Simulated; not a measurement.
**CrTe4Au: parallel and opposed starts**

Aim: find out whether CrTe4Au carries moments, and which collinear order costs least.

Method: LDA with U = 2.1 eV on Cr d; plane-wave spin-polarised DFT, collinear, default PAW files, self-consistent single point.

### 1. Starting point

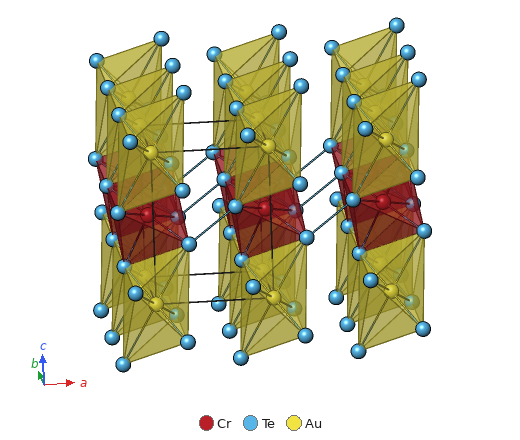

The starting structure, seen slightly off an axis (chromium red, tellurium blue, gold yellow). 2×2×1 cells are drawn. Some periodic images of atoms are drawn too.

### 2. Order 1, typed as ferro +

The first start has every moment pointing the same way.

The input, input.yaml:

```yaml
crystal:
  lattice:
    - [5.6078991734, 0.0, 0.0]
    - [0.0, 4.04164281, 0.0]
    - [-0.1448778543, 0.0, 7.5716833563]
  atoms:
    - { symbol: Cr, position: [0.0, 0.5, 0.5], spin: 3.0 }
    - { symbol: Te, position: [0.78514469, 0.5, 0.16999537] }
    - { symbol: Te, position: [0.70268527, 0.0, 0.61605974] }
    - { symbol: Te, position: [0.21485531, 0.5, 0.83000463] }
    - { symbol: Te, position: [0.29731473, 0.0, 0.38394026] }
    - { symbol: Au, position: [0.0, 0.0, 0.0] }
magnetization:
  spin_polarized: true
kpoints:
  mp_grid: { grid: [6, 8, 4] }
hamiltonian:
  xc: lda
  hubbard:
    sites: [{ species: Cr, l: d, u_eff: 2.1 }]
    projectors: ortho-atomic
scf:
  occupations: { method: fermi_dirac, width: 0.05 }
checkpoint:
  write: ground.run
  compress: false
  write_wavefunctions: false
  write_every: 100000
```

Launch:

```sh
> dft run input.yaml --threads 4 --pin off --max-ram 8192MiB --backend cpu --events-out ev --progress --plain --runs-dir out
```

Numbers of over 12 decimals in the logs are rounded to 6 here.

The program printed:

```text
Engine: dft, aarch64-unknown-linux-gnu
Pseudopotentials: kind: paw
Pseudopotential: Cr, paw, valence charge 14, recommended cutoff 420 eV (normal), Cr.paw
Pseudopotential: Te, paw, valence charge 16, recommended cutoff 420 eV (normal), Te.paw
Pseudopotential: Au, paw, valence charge 19, recommended cutoff 420 eV (normal), Au.paw
Functional definition: SPW92
  exchange = slater_x
  correlation = pw_c
Crystal: 6 atoms, lattice volume = 171.613 Å³
Basis set: ecut = 420 eV, 3389 PW (Γ)
Bands: 60, of which v1, the nominal top of the filled ones, is band 49 counted from 1 (48 counted from 0)
Symmetry: 4 space group operations
Space group: P2/m (ITA 10), of the structure as read, at distance tolerance 5.6e-5 Å
Magnetic group: BNS 10.42 (UNI 49), of the structure as read, at distance tolerance 5.6e-5 Å
k-points: 70 of 192
Non-local potential: Cr, projectors of the file, l = 0: 3, l = 1: 2, l = 2: 3, l = 3: 1
Non-local potential: Te, projectors of the file, l = 0: 2, l = 1: 2, l = 2: 2, l = 3: 2
Non-local potential: Au, projectors of the file, l = 0: 3, l = 1: 2, l = 2: 2, l = 3: 1
PAW form: soft (Blöchl's): semilocal exchange-correlation on the pseudo side does not see the compensation charge
PAW frozen core: Cr, regenerated for the run's functional, and the local potential with it (the file was generated under x = pbe(κ = 0.804, μ = 0.219515), c = pbe(β = 0.066725))
PAW frozen core: Te, regenerated for the run's functional, and the local potential with it (the file was generated under x = pbe(κ = 0.804, μ = 0.219515), c = pbe(β = 0.066725))
PAW frozen core: Au, regenerated for the run's functional, and the local potential with it (the file was generated under x = pbe(κ = 0.804, μ = 0.219515), c = pbe(β = 0.066725))
PAW one-centre angular grid: Cr, 590 points (default); XC on 64 Gauss nodes
PAW one-centre angular grid: Te, 590 points (default); XC on 64 Gauss nodes
PAW one-centre angular grid: Au, 590 points (default); XC on 64 Gauss nodes
Initial density: superposition of atomic densities (chi_scale 0.1, normalization cell, long waves kept (reshape's long-wave potential 0.33 eV rms))
Starting moments: Σ|m| = 3 μB on 1 of 6 sites
Initial wavefunctions: pseudopotential atomic-orbital guess
Functional: x = slater, c = lda
SCF iter   1: F=—  HF=-43513.770448 eV  |F-HF|=—  |Δ(HF+E_count)|=         —  Δρ=1.84e-1 (↑1.37e-1 ↓1.84e-1)  dr2=5.05e2  dr2_m=2.89e0  M=1.299 μB ∫|m|=1.796 μB  β_m=0.30  ethr=3.10e-3  ⟨swp⟩=7.2  Hψ=32923  notcnv=0  defer=23
preconditioner: auto → Kerker (q_TF=auto, 2.481 Å⁻¹)  [metal: Δε(μ)=0.008 eV  Ē_g=7.867 eV  σ=0.050 eV  W_gap=0.04  n_scr=42 (ndim 8)  ℏωp=18.1 eV  f_vac=0.039  D(μ)=6.45/eV (n_scr^D=52)]
spin=Collinear: Kerker preconditioning applied to the charge; magnetization (m = ρ↑ − ρ↓) channel mixes plain (no charge-response kernel on spin).
SCF iter   2: F=—  HF=-43503.843993 eV  |F-HF|=—  |Δ(HF+E_count)|=    9.93e0  Δρ=1.51e-1 (↑1.51e-1 ↓5.60e-2)  dr2=8.79e1  dr2_m=3.91e0  M=0.646 μB ∫|m|=1.102 μB  β_m=0.30  ethr=3.10e-3  ⟨swp⟩=4.7  Hψ=22543  notcnv=0  defer=339
SCF iter   3: F=—  HF=-43495.820043 eV  |F-HF|=—  |Δ(HF+E_count)|=    8.02e0  Δρ=2.87e-2 (↑2.38e-2 ↓2.87e-2)  dr2=4.90e0  dr2_m=5.59e-1  M=2.641 μB ∫|m|=3.202 μB  β_m=1.00  ethr=3.10e-3  ⟨swp⟩=3.9  Hψ=19349  notcnv=0  defer=522
SCF iter   4: F=—  HF=-43495.759212 eV  |F-HF|=—  |Δ(HF+E_count)|=   6.08e-2  Δρ=1.45e-2 (↑1.45e-2 ↓1.43e-2)  dr2=3.26e0  dr2_m=1.18e-1  M=2.926 μB ∫|m|=3.676 μB  β_m=1.00  ethr=3.10e-3  ⟨swp⟩=2.1  Hψ=10291  notcnv=0  defer=517
SCF iter   5: F=—  HF=-43495.510263 eV  |F-HF|=—  |Δ(HF+E_count)|=   2.49e-1  Δρ=1.13e-2 (↑1.13e-2 ↓5.98e-3)  dr2=1.18e0  dr2_m=5.37e-2  M=3.049 μB ∫|m|=3.926 μB  β_m=0.30  ethr=3.10e-3  ⟨swp⟩=2.7  Hψ=16343  notcnv=0  defer=518
Mixer restart at iter 5: flushing history
spin-set hold released at iteration 5 (site moments contracting): the magnetisation degrees of freedom join the quasi-Newton model from the next iteration; the mixer history was flushed
SCF iter   6: F=—  HF=-43495.608452 eV  |F-HF|=—  |Δ(HF+E_count)|=   9.82e-2  Δρ=5.53e-3 (↑4.32e-3 ↓5.53e-3)  dr2=4.85e-1  dr2_m=1.69e-2  M=3.041 μB ∫|m|=3.935 μB  β_m=0.49  ethr=1.22e-3  ⟨swp⟩=2.4  Hψ=10329  notcnv=0  defer=481
SCF iter   7: F=—  HF=-43495.759022 eV  |F-HF|=—  |Δ(HF+E_count)|=   1.51e-1  Δρ=1.13e-2 (↑1.13e-2 ↓1.89e-3)  dr2=5.88e-1  dr2_m=4.80e-2  M=3.085 μB ∫|m|=4.103 μB  β_m=0.44  ethr=5.00e-4  ⟨swp⟩=2.3  Hψ=12624  notcnv=0  defer=481
SCF iter   8: F=—  HF=-43495.728150 eV  |F-HF|=—  |Δ(HF+E_count)|=   3.09e-2  Δρ=2.52e-3 (↑2.52e-3 ↓1.79e-3)  dr2=9.58e-2  dr2_m=4.23e-3  M=3.067 μB ∫|m|=4.125 μB  β_m=0.60  ethr=5.00e-4  ⟨swp⟩=2.8  Hψ=10548  notcnv=0  defer=452
SCF iter   9: F=—  HF=-43495.714212 eV  |F-HF|=—  |Δ(HF+E_count)|=   1.39e-2  Δρ=1.01e-3 (↑1.01e-3 ↓7.33e-4)  dr2=3.13e-2  dr2_m=3.25e-4  M=3.067 μB ∫|m|=4.162 μB  β_m=0.80  ethr=9.88e-5  ⟨swp⟩=2.1  Hψ=9032  notcnv=0  defer=449
[...]
SCF iter  13: F=—  HF=-43495.709123 eV  |F-HF|=—  |Δ(HF+E_count)|=   3.02e-7  Δρ=4.70e-5 (↑4.70e-5 ↓2.67e-5)  dr2=1.51e-5  dr2_m=2.06e-7  M=3.064 μB ∫|m|=4.169 μB  β_m=0.96  ethr=3.39e-8  ⟨swp⟩=2.0  Hψ=11019  notcnv=0  defer=445
SCF iter  14: F=—  HF=-43495.709121 eV  |F-HF|=—  |Δ(HF+E_count)|=   1.78e-6  Δρ=1.77e-5 (↑1.77e-5 ↓7.01e-6)  dr2=9.28e-7  dr2_m=1.63e-7  M=3.064 μB ∫|m|=4.169 μB  β_m=0.98  ethr=1.56e-8  ⟨swp⟩=2.0  Hψ=9369  notcnv=0  defer=445
SCF iter  15: F=—  HF=-43495.709121 eV  |F-HF|=—  |Δ(HF+E_count)|=   1.67e-7  Δρ=2.06e-5 (↑2.06e-5 ↓4.29e-6)  dr2=1.42e-6  dr2_m=1.16e-7  M=3.064 μB ∫|m|=4.169 μB  β_m=0.98  ethr=9.57e-10  ⟨swp⟩=2.2  Hψ=10949  notcnv=0  defer=445
iter 16 met the thresholds in force, and the SCF goes on: an eigenvalue changes by 0.83 meV, over its tolerance of 0.50 meV (output.eigenvalues, Limitations)
SCF iter  16: F=-43495.709121 eV  HF=-43495.709121 eV  |F-HF|=3.73e-8  |Δ(HF+E_count)|=   1.37e-7  Δρ=2.74e-6 (↑2.74e-6 ↓2.44e-6)  dr2=6.14e-8  dr2_m=1.84e-9  M=3.064 μB ∫|m|=4.169 μB  β_m=0.93  ethr=1.03e-10  ⟨swp⟩=1.4  Hψ=23037  notcnv=0
iter 17 met the thresholds in force, and the SCF goes on: an eigenvalue changes by 0.98 meV, over its tolerance of 0.50 meV (output.eigenvalues, Limitations)
SCF iter  17: F=-43495.709121 eV  HF=-43495.709121 eV  |F-HF|=2.66e-8  |Δ(HF+E_count)|=   4.93e-9  Δρ=2.62e-6 (↑2.62e-6 ↓1.12e-6)  dr2=3.20e-8  dr2_m=1.10e-9  M=3.064 μB ∫|m|=4.169 μB  β_m=1.00  ethr=6.34e-11  ⟨swp⟩=1.0  Hψ=23701  notcnv=0
Mixer restart at iter 17: flushing history
SCF iter  18: F=-43495.709119 eV  HF=-43495.709121 eV  |F-HF|=1.62e-6  |Δ(HF+E_count)|=   1.73e-7  Δρ=1.86e-5 (↑1.86e-5 ↓6.13e-6)  dr2=1.69e-6  dr2_m=6.51e-8  M=3.064 μB ∫|m|=4.170 μB  β_m=1.00  ethr=3.30e-11  ⟨swp⟩=2.8  Hψ=15423  notcnv=0  defer=446  κ⁻¹=1.0e0(r=1)
SCF iter  19: F=-43495.709121 eV  HF=-43495.709121 eV  |F-HF|=1.13e-8  |Δ(HF+E_count)|=   1.74e-7  Δρ=8.05e-7 (↑8.05e-7 ↓6.47e-7)  dr2=1.26e-8  dr2_m=3.26e-11  M=3.064 μB ∫|m|=4.169 μB  ethr=3.30e-11  ⟨swp⟩=1.2  Hψ=24271  notcnv=0
SCF 1 converged in 19 iterations: F = -43495.709121 eV  dr2 = 1.26e-8
  greatest PAW one-centre occupation: 1.003 electrons in one spin orbital (limit 2), on the Au atom at site 5 (counted from 0), in its partial waves of l = 0
SCF converged after 19 iterations
an eigenvalue changed by more than its tolerance at an iteration that met the thresholds in force, so the SCF went on 2 times, its first undamped step at iteration 17: the last check found none over its tolerance
Magnetization: 3.0638 μB (50.0319 up, 46.9681 down)
Absolute magnetization: 4.1757 μB (∫|ρ↑−ρ↓|, with the PAW one-centre terms)
Spin contamination: 0.3518 ħ² per cell (⟨S²⟩ above its minimum at these occupations)
Per-site moments (μB) at R_I (Å): [(3.253263, 1.135858), (-0.049927, 1.110858), (-0.109795, 1.144063), (-0.049927, 1.110858), (-0.109795, 1.144063), (0.00782293, 1.110858)]
Free energy (F): -43495.709121 eV
Harris-Foulkes:  -43495.709121 eV  (|F-HF|=1.13e-8)
Internal energy: -43495.699767 eV  (E = F + TS)
E sigma→0 (E₀):  -43495.704444 eV
Entropy (-TS):   -0.009354 eV (-1.559 meV/atom)
Fermi energy:    9.717164 eV
--- Per-component energies (eV) ---
  E_band       = -1684.439236
  E_kinetic    = 1671.601428
  E_local      = -9949.660074  (includes V_loc(G=0)·N_el)
  E_nonlocal   = -1051.170258
  E_hartree    = 5329.321945
  E_xc         = -857.973333
  E_vxc        = -868.733415  (∫ρ·V_xc dr)
  E_hubbard    = 1.096510  (on-site DFT+U / exact-exchange correction)
  E_vhub       = -2.974890  (the Hubbard potential's part of the band-sum identity)
  E_paw        = -28607.769973  (= ΣΔE_a)
  E_vpaw       = -2142.153414  (= ΣTr[D̂ρ^β])
  E_aug_tail   = 0.000940  (compensation charges beyond the density's cutoff)
  E_ewald      = -10034.749439
  E_core_change = 3.602487  (= ΣΔE_core)
  E_smearing   = -0.009354  (= −TS)
  E_closure    = 0.000000  (closes the sum)
  Σ components = -43495.709121   (vs F -43495.709121, Δ=0.00e0)
Occupation matrices written to <dir>
```

It took 52 s on 4 threads of Arm Neoverse V1, shared host; peak memory 1.4 GiB; 3.4 min of CPU time.

Site moment by atom:

```csv
atom,site moment (μB)
Cr1,3.25
Te2,-0.05
Te3,-0.11
Te4,-0.05
Te5,-0.11
Au6,0.01
```

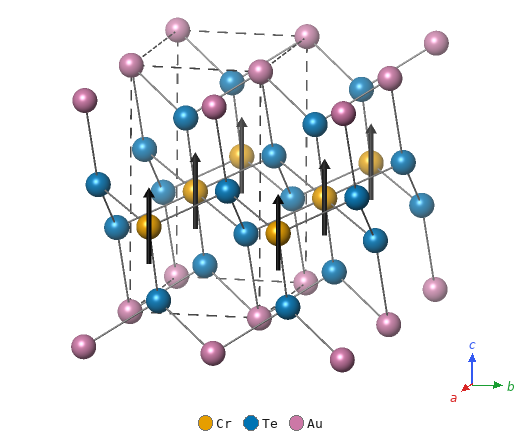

Site moment as arrows, the longest 3.25 μB. Up and down stand for the sign. Arrows give size and sign along the axis of quantisation, drawn up and down the page. 2×2×1 cells are drawn. Some periodic images of atoms are drawn too.

The run ends ferromagnetic, with moments up to 3.25 μB.

### 3. Order 2, typed as antiferro q=(1/2,1/2,0) +−

Wavevectors q are in fractions of the reciprocal vectors of the first cell as typed.

Opposed moments come next.

To compare like with like, the orbital state of the lowest run so far is carried over.

The cell is doubled to 12 atoms to hold this order.

The input, input.yaml:

```yaml
crystal:
  lattice:
    - [11.2157983468, 0.0, 0.0]
    - [5.6078991734, 4.04164281, 0.0]
    - [-0.1448778543, 0.0, 7.5716833563]
  atoms:
    - { symbol: Cr, position: [0.75, 0.5, 0.5], spin: 3.0 }
    - { symbol: Cr, position: [0.25, 0.5, 0.5], spin: -3.0 }
    - { symbol: Te, position: [0.142572345, 0.5, 0.16999537] }
    - { symbol: Te, position: [0.642572345, 0.5, 0.16999537] }
    - { symbol: Te, position: [0.351342635, 0.0, 0.61605974] }
    - { symbol: Te, position: [0.851342635, 0.0, 0.61605974] }
    - { symbol: Te, position: [0.857427655, 0.5, 0.83000463] }
    - { symbol: Te, position: [0.357427655, 0.5, 0.83000463] }
    - { symbol: Te, position: [0.148657365, 0.0, 0.38394026] }
    - { symbol: Te, position: [0.648657365, 0.0, 0.38394026] }
    - { symbol: Au, position: [0.0, 0.0, 0.0] }
    - { symbol: Au, position: [0.5, 0.0, 0.0] }
magnetization:
  spin_polarized: true
kpoints:
  mp_grid: { grid: [4, 8, 4] }
hamiltonian:
  xc: lda
  hubbard:
    occupation_matrices:
      a0_more:
        matrix:
          - [0.793, 0.1558, 0.0, -0.0225, 0.0]
          - [0.1558, 0.8482, 0.0, 0.0269, 0.0]
          - [0.0, 0.0, 0.929, 0.0, -0.1073]
          - [-0.0225, 0.0269, 0.0, 0.9749, 0.0]
          - [0.0, 0.0, -0.1073, 0.0, 0.7063]
      a0_less:
        matrix:
          - [0.1788, -0.0999, 0.0, 0.0242, 0.0]
          - [-0.0999, 0.1318, 0.0, -0.0069, 0.0]
          - [0.0, 0.0, 0.0745, 0.0, 0.0743]
          - [0.0242, -0.0069, 0.0, 0.0556, 0.0]
          - [0.0, 0.0, 0.0743, 0.0, 0.2298]
    sites:
      - { site: 0, l: d, u_eff: 2.1, starting_ns: [{ spin: up, occupation_matrix: a0_more }, { spin: down, occupation_matrix: a0_less }] }
      - { site: 1, l: d, u_eff: 2.1, starting_ns: [{ spin: up, occupation_matrix: a0_less }, { spin: down, occupation_matrix: a0_more }] }
    projectors: ortho-atomic
scf:
  occupations: { method: fermi_dirac, width: 0.05 }
  lower_state_search: "off"
checkpoint:
  write: ground.run
  compress: false
  write_wavefunctions: false
  write_every: 100000
```

The program printed:

```text
[...]
Crystal: 12 atoms, lattice volume = 343.226 Å³
Basis set: ecut = 420 eV, 6745 PW (Γ)
Bands: 120, of which v1, the nominal top of the filled ones, is band 97 counted from 1 (96 counted from 0)
Symmetry: 4 space group operations
[...]
k-points: 46 of 128
[...]
Starting moments: Σ|m| = 6 μB on 2 of 12 sites
Starting magnetic order: antiferromagnet; a translation exchanges its spin sublattices: spin-degenerate at every k-point
[...]
the translation (0.5, 0, 0) carries every atom to within crystal.symmetry.tolerance of an atom of its element with the starting moment reversed, but both spin channels are solved: the dense FFT box has an odd point count along it
SCF iter   1: F=—  HF=-87026.117371 eV  |F-HF|=—  |Δ(HF+E_count)|=         —  Δρ=1.62e-1 (↑1.62e-1 ↓1.62e-1)  dr2=1.01e3  dr2_m=5.89e0  M=-0.000 μB ∫|m|=2.992 μB  β_m=0.30  ethr=3.10e-3  ⟨swp⟩=6.4  Hψ=42006  notcnv=0  defer=311
[...]
SCF iter  17: F=-86991.376341 eV  HF=-86991.376341 eV  |F-HF|=5.58e-8  |Δ(HF+E_count)|=   6.62e-8  Δρ=2.07e-6 (↑1.87e-6 ↓2.07e-6)  dr2=7.57e-8  dr2_m=1.95e-9  M=-0.000 μB ∫|m|=8.149 μB  ethr=5.15e-11  ⟨swp⟩=2.0  Hψ=26257  notcnv=0
SCF 1 converged in 17 iterations: F = -86991.376341 eV  dr2 = 7.57e-8
[...]
SCF converged after 17 iterations
Magnetization: -0.0000 μB (97.0000 up, 97.0000 down)
Absolute magnetization: 8.1687 μB (∫|ρ↑−ρ↓|, with the PAW one-centre terms)
[...]
Per-site moments (μB) at R_I (Å): [(3.233299, 1.135858), (-3.233303, 1.135858), (0.064308, 1.110858), (-0.064308, 1.110858), (1.0451640762499286e-7, 1.144063), (1.0451640756317944e-7, 1.144063), (-0.064308, 1.110858), (0.064308, 1.110858), (1.045164075928779e-7, 1.144063), (1.045164073653684e-7, 1.144063), (-4.8039838739520744e-9, 1.110858), (-4.803983744152025e-9, 1.110858)]
Free energy (F): -86991.376341 eV
[...]
Internal energy: -86991.360223 eV  (E = F + TS)
E sigma→0 (E₀):  -86991.368282 eV
Entropy (-TS):   -0.016118 eV (-1.343 meV/atom)
Fermi energy:    9.715689 eV
[...]
--- Specified on-site occupations, and those of the state reported ---
  electrons in the specified blocks: 9.8438 specified, 9.8390 found
  site 0 (l=d) ↑: largest change of an orbital's occupation 0.0147; electrons 4.2514 specified, 4.2453 found; spectral distance 0.0158
  site 1 (l=d) ↓: largest change of an orbital's occupation 0.0147; electrons 4.2514 specified, 4.2453 found; spectral distance 0.0158
[...]
Occupation matrices written to <dir>
```

Run time: 1.9 min. Hardware: 4 threads; peak memory 3.3 GiB.

Site moment by atom:

```csv
atom,site moment (μB)
Cr1,3.23
Cr2,-3.23
Te3,0.06
Te4,-0.06
Te5,0.00
Te6,0.00
Te7,-0.06
Te8,0.06
Te9,0.00
Te10,0.00
Au11,0.00
Au12,0.00
```

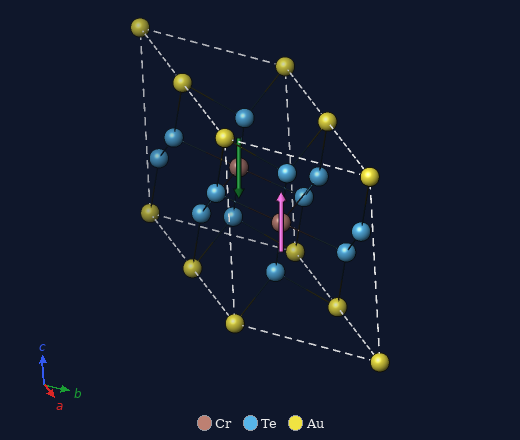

Site moment as arrows, the longest 3.23 μB. Up and down stand for the sign. Arrows give size and sign along the axis of quantisation, drawn up and down the page. The two directions have two colours. Bonds to atoms that aren't drawn are left out. Some periodic images of atoms are drawn too.

The run ends antiferromagnetic, with moments up to 3.23 μB, 3.49 meV an atom above the first run in free energy.

### 4. Start 3: antiferro q=(1/2,0,0) +−

A self-consistent run from these starting moments shows which magnetic state they lead to.

To compare like with like, the orbital state of the lowest run so far is carried over.

The cell is doubled to 12 atoms to hold this order.

This run holds the same structure in another cell (b 6.913 → 4.042 Å, α 90.9 → 90.0°, γ 35.8 → 90.0°).

input.yaml, the sections that differ from step 3:

```yaml
crystal:
  lattice:
    - [11.2157983468, 0.0, 0.0]
    - [0.0, 4.04164281, 0.0]
    - [-0.1448778543, 0.0, 7.5716833563]
  atoms:
    - { symbol: Cr, position: [0.0, 0.5, 0.5], spin: 3.0 }
    - { symbol: Cr, position: [0.5, 0.5, 0.5], spin: -3.0 }
    - { symbol: Te, position: [0.392572345, 0.5, 0.16999537] }
    - { symbol: Te, position: [0.892572345, 0.5, 0.16999537] }
    - { symbol: Te, position: [0.351342635, 0.0, 0.61605974] }
    - { symbol: Te, position: [0.851342635, 0.0, 0.61605974] }
    - { symbol: Te, position: [0.107427655, 0.5, 0.83000463] }
    - { symbol: Te, position: [0.607427655, 0.5, 0.83000463] }
    - { symbol: Te, position: [0.148657365, 0.0, 0.38394026] }
    - { symbol: Te, position: [0.648657365, 0.0, 0.38394026] }
    - { symbol: Au, position: [0.0, 0.0, 0.0] }
    - { symbol: Au, position: [0.5, 0.0, 0.0] }
kpoints:
  mp_grid: { grid: [3, 8, 4] }
# magnetization, hamiltonian, scf, checkpoint: as in step 3
```

The program printed:

```text
[...]
Crystal: 12 atoms, lattice volume = 343.226 Å³
Basis set: ecut = 420 eV, 6747 PW (Γ)
Bands: 120, of which v1, the nominal top of the filled ones, is band 97 counted from 1 (96 counted from 0)
Symmetry: 4 space group operations
[...]
k-points: 35 of 96
[...]
Starting moments: Σ|m| = 6 μB on 2 of 12 sites
[...]
Free energy (F): -86991.502710 eV
[...]
Internal energy: -86991.482106 eV  (E = F + TS)
E sigma→0 (E₀):  -86991.492408 eV
Entropy (-TS):   -0.020603 eV (-1.717 meV/atom)
Fermi energy:    9.725852 eV
[...]
--- Specified on-site occupations, and those of the state reported ---
  electrons in the specified blocks: 9.8438 specified, 9.8428 found
[...]
Occupation matrices written to <dir>
[key lines of the parts left out:]
SCF converged after 18 iterations
Magnetization: -0.0000 μB (97.0000 up, 97.0000 down)
```

Wall time 85 s (4 threads); peak memory 2.7 GiB; 5.6 min of CPU time.

Site moment by atom:

```csv
atom,site moment (μB)
Cr1,3.30
Cr2,-3.30
Te3,0.05
Te4,-0.05
Te5,0.12
Te6,-0.12
Te7,-0.05
Te8,0.05
Te9,-0.12
Te10,0.12
Au11,0.00
Au12,0.00
```

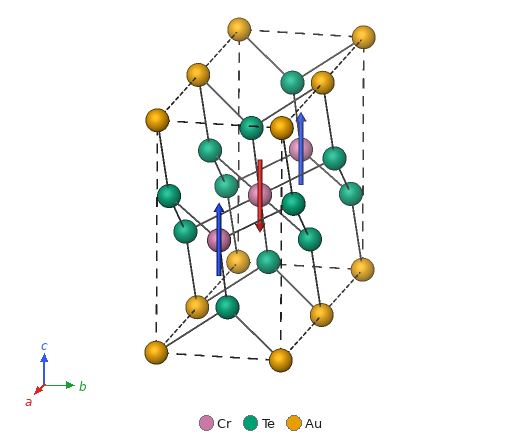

Site moment as arrows, the longest 3.30 μB. Up and down stand for the sign. Arrows give size and sign along the axis of quantisation, drawn up and down the page. The two directions have two colours. Some periodic images of atoms are drawn too.

The run ends antiferromagnetic, with moments up to 3.30 μB, 7.04 meV an atom below the first run in free energy.

(Part 1 of 2 ends here.)

[Logs and program files are shortened in this print: banners, set-up blocks, solver, clock and traceback lines can be left out without a mark of their own.]

[Logs are printed without paths, hosts, clocks, repeated set-up lines and the standing remarks that a program may print on its own settings, such as how far it seeks lower states.]

[Hosts, paths, dates, database ids (printed as entryN), source tags and the programs' standing remarks are cut or masked in the printed files.]

[Where a cell is said to come from a database of computed structures, the database is the Materials Project.]
